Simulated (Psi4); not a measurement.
**C2H3N (SMILES CC#N): B3LYP/6-31G(d) (spherical functions)**

Aim: the energy change on altering one bond length of C2H3N at B3LYP/6-31G* (spherical functions), from 2 runs. 

The calculation is run with Psi4 1.11.

**Measured values to compare with.**

NIST CCCBDB quotes, for the gas: dipole moment 3.92 D.

The results are compared with them further down.

**1. The molecule**

C2H3N: 6 atoms, total charge 0, spin state singlet. SMILES: `CC#N`. The shape is that of a PBE0-D4/def2-TZVP optimisation.

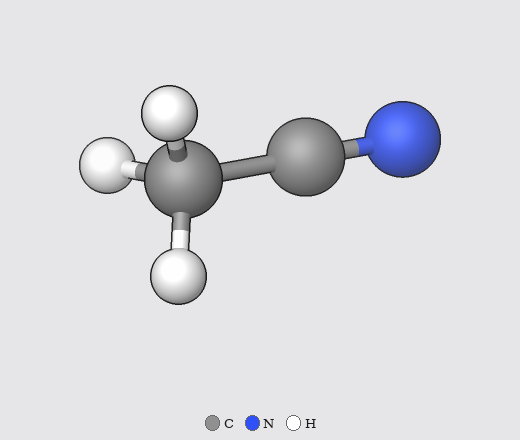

Viewed from a chosen angle; carbon grey, nitrogen blue, hydrogen white.

**2. A single-point energy at B3LYP/6-31G(d) (spherical functions)**

File c2h3n.json:

```json
{
 "schema_name": "qcschema_input",
 "schema_version": 1,
 "molecule": {
  "schema_name": "qcschema_molecule",
  "schema_version": 2,
  "symbols": ["C", "C", "N", "H", "H", "H"],
  "geometry": [-0.53089966, 0.63362517, -0.40491162, 1.04864682, -1.25139554, 0.79988327, 2.30094943, -2.74607442, 1.75496975, 0.219435, 1.1012568, -2.2673501, -2.45101258, -0.08494319, -0.62213563, -0.58711901, 2.34751228, 0.73954432],
  "molecular_charge": 0,
  "molecular_multiplicity": 1,
  "fix_symmetry": "c1"
 },
 "driver": "energy",
 "model": {
  "method": "b3lyp",
  "basis": "6-31G*"
 },
 "keywords": {
  "puream": true,
  "e_convergence": 1e-09,
  "d_convergence": 1e-08,
  "scf_type": "pk",
  "dft_radial_points": 99,
  "dft_spherical_points": 590
 }
}
```

The run is started by

```console
$ psi4 --qcschema c2h3n.json -n 1 --memory 1600MB
```

stdout:

```text
[...]
  Running in c1 symmetry.
[...]
  Nuclear repulsion =   58.755196711164928
[...]
  Multiplicity = 1
[...]
  Nalpha       = 11
  Nbeta        = 11
[...]
    Number of basis functions: 48
[...]
   @RKS iter   1:  -132.54196950859887   -3.93443e-01   1.33485e-02 ADIIS/DIIS
[...]
   @RKS iter  10:  -132.75105276625573   -1.64846e-12   5.09699e-09 DIIS
[...]
    Orbital Energies [Eh]
    ---------------------
    Doubly Occupied:
       1A    -14.329211     2A    -10.230212     3A    -10.224082
       4A     -0.906123     5A     -0.779292     6A     -0.516649
       7A     -0.466684     8A     -0.466683     9A     -0.356538
      10A     -0.327855    11A     -0.327853
[...]
  @RKS Final Energy:  -132.75105276625573
   => Energetics <=
    Nuclear Repulsion Energy =             58.7551967111649276
    One-Electron Energy =                -294.1917631347837414
    Two-Electron Energy =                 117.9191205494157373
    DFT Exchange-Correlation Energy =     -15.2336068920526344
    Empirical Dispersion Energy =           0.0000000000000000
    VV10 Nonlocal Energy =                  0.0000000000000000
    Total Energy =                       -132.7510527662557251
[...]
 Multipole Moments:
 ------------------------------------------------------------------------------------
     Multipole            Electronic (a.u.)      Nuclear  (a.u.)        Total (a.u.)
 ------------------------------------------------------------------------------------
 L = 1.  Multiply by 2.5417464519 to convert [e a0] to [Debye]
 Dipole X            :          1.8321014           -2.6916652           -0.8595637
 Dipole Y            :         -2.1863955            3.2122445            1.0258490
 Dipole Z            :          1.3974424           -2.0530443           -0.6556019
 Magnitude           :                                                    1.4903120
[...]
```

The result, in JSON:

```text
{
 "driver": "energy",
 "model": {
  "method": "b3lyp",
  "basis": "6-31G*"
 },
 "success": true,
 "return_result": -132.75105276625573,
 "properties": {
  "calcinfo_nbasis": 48,
  "calcinfo_nmo": 48,
  "calcinfo_nalpha": 11,
  "calcinfo_nbeta": 11,
  "calcinfo_natom": 6,
  "nuclear_repulsion_energy": 58.75519671116493,
  "return_energy": -132.75105276625573,
  "scf_one_electron_energy": -294.19176313478374,
  "scf_two_electron_energy": 117.91912054941574,
  "scf_xc_energy": -15.233606892052634,
  "scf_dipole_moment": [-0.8595637399641465, 1.025848996861439, -0.6556019052632227],
  "scf_total_energy": -132.75105276625573,
  "scf_iterations": 10
 }
}
```

Run time: 17 s. Hardware: 1 thread of AMD EPYC 7R43 (Zen 3), shared host; peak memory 0.67 GiB.

**3. The distorted shape at the same level**

File calc.py:

```python
import psi4

psi4.set_memory(1600000000)
psi4.set_num_threads(1)
psi4.set_output_file('psi4.out', False)

m = psi4.geometry("""
0 1
C     -1.32068612     1.57615064    -1.00731851
C      1.04864682    -1.25139554     0.79988327
N      2.30094943    -2.74607442     1.75496975
H     -0.57035147     2.04378227    -2.86975699
H     -3.24079905     0.85758228    -1.22454253
H     -1.37690548     3.29003775     0.13713742
units bohr
symmetry c1
""")

options = {'puream': True, 'e_convergence': 1e-09, 'd_convergence': 1e-08, 'scf_type': 'pk', 'dft_radial_points': 99, 'dft_spherical_points': 590}
psi4.set_options(options)

e, wfn = psi4.energy("b3lyp/6-31G*", return_wfn=True)
psi4.oeprop(wfn, "WIBERG_LOWDIN_INDICES", "LOWDIN_CHARGES", "QUADRUPOLE", title="B3LYP")
print(f'total energy {e:.8f} hartree = {e * 27.211386:.5f} eV')
for k, v in sorted(psi4.core.scalar_variables().items()):
    print(f'{k:45s} {v:18.10f}')
```

The run is started by

```console
$ python calc.py
```

psi4.out:

```text
[...]
  Running in c1 symmetry.
[...]
  Nuclear repulsion =   50.784985510263198
[...]
  Multiplicity = 1
[...]
  Nalpha       = 11
  Nbeta        = 11
[...]
    Number of basis functions: 48
[...]
   @RKS iter   1:  -132.44453008550872   -7.43114e-01   1.33282e-02 ADIIS/DIIS
[...]
   @RKS iter  11:  -132.64418450944376   -1.98952e-13   1.86366e-09 DIIS
[...]
    Orbital Energies [Eh]
    ---------------------
    Doubly Occupied:
       1A    -14.325174     2A    -10.286275     3A    -10.230380
       4A     -0.892485     5A     -0.741829     6A     -0.461027
       7A     -0.461026     8A     -0.433028     9A     -0.338562
      10A     -0.329011    11A     -0.329011
[...]
  @RKS Final Energy:  -132.64418450944376
   => Energetics <=
    Nuclear Repulsion Energy =             50.7849855102631977
    One-Electron Energy =                -278.3366567890237206
    Two-Electron Energy =                 110.0023066020301314
    DFT Exchange-Correlation Energy =     -15.0948198327133749
    Empirical Dispersion Energy =           0.0000000000000000
    VV10 Nonlocal Energy =                  0.0000000000000000
    Total Energy =                       -132.6441845094437610
[...]
 Multipole Moments:
 ------------------------------------------------------------------------------------
     Multipole            Electronic (a.u.)      Nuclear  (a.u.)        Total (a.u.)
 ------------------------------------------------------------------------------------
 L = 1.  Multiply by 2.5417464519 to convert [e a0] to [Debye]
 Dipole X            :          2.2804479           -3.4370971           -1.1566492
 Dipole Y            :         -2.7214617            4.1018375            1.3803758
 Dipole Z            :          1.7394102           -2.6216200           -0.8822098
 Magnitude           :                                                    2.0053849
 L = 2.  Multiply by 1.3450342976 to convert [e a0^2] to [Debye ang]
 Quadrupole XX       :        -76.3328415           63.4649061          -12.8679354
 Quadrupole XY       :         68.7104836          -69.0310779           -0.3205943
[...]
```

On the terminal:

```text
total energy -132.64418451 hartree = -3609.43211 eV
CURRENT ENERGY                                   -132.6441845094
CURRENT REFERENCE ENERGY                         -132.6441845094
DD SOLVATION ENERGY                                 0.0000000000
DFT FUNCTIONAL TOTAL ENERGY                      -132.6441845094
DFT TOTAL ENERGY                                 -132.6441845094
DFT VV10 ENERGY                                     0.0000000000
DFT XC ENERGY                                     -15.0948198327
GRID ELECTRONS ALPHA                               11.0000000027
GRID ELECTRONS BETA                                11.0000000027
GRID ELECTRONS TOTAL                               22.0000000053
NUCLEAR REPULSION ENERGY                           50.7849855103
ONE-ELECTRON ENERGY                              -278.3366567890
PCM POLARIZATION ENERGY                             0.0000000000
PE ENERGY                                           0.0000000000
SCF ITERATION ENERGY                             -132.6441845094
SCF ITERATIONS                                     11.0000000000
SCF TOTAL ENERGY                                 -132.6441845094
TWO-ELECTRON ENERGY                               110.0023066020
XC GRID RADIAL POINTS                              99.0000000000
XC GRID SPHERICAL POINTS                          590.0000000000
XC GRID TOTAL POINTS                           332261.0000000000
```

It took 11 s on 1 thread of AMD EPYC 7R43 (Zen 3), shared host; peak memory 0.62 GiB.

**4. Results**

Level: B3LYP/6-31G* (spherical functions).

```
                                                         quantity          value
                                        first shape: total energy  -132.75105 Eh
                                       first shape: dipole moment         3.79 D
                                         first shape: HOMO energy       -8.92 eV
                                         first shape: LUMO energy        1.11 eV
                                       first shape: HOMO–LUMO gap       10.03 eV
                                    distorted shape: total energy  -132.64418 Eh
                                   distorted shape: dipole moment         5.10 D
                                     distorted shape: HOMO energy       -8.95 eV
                                     distorted shape: LUMO energy       -2.68 eV
                                   distorted shape: HOMO–LUMO gap        6.27 eV
energy change with the C1–C2 bond stretched from 1.449 to 2.174 Å       2.908 eV
```

**Reading.** With the C1–C2 bond stretched from 1.449 to 2.174 Å the energy rises by 2.91 eV (67 kcal/mol). The first shape isn't relaxed at this level, so the change isn't measured from a minimum. The measured dipole moment is 3.92 D (NIST CCCBDB); the computed value is 0.13 D (3 %) too low.
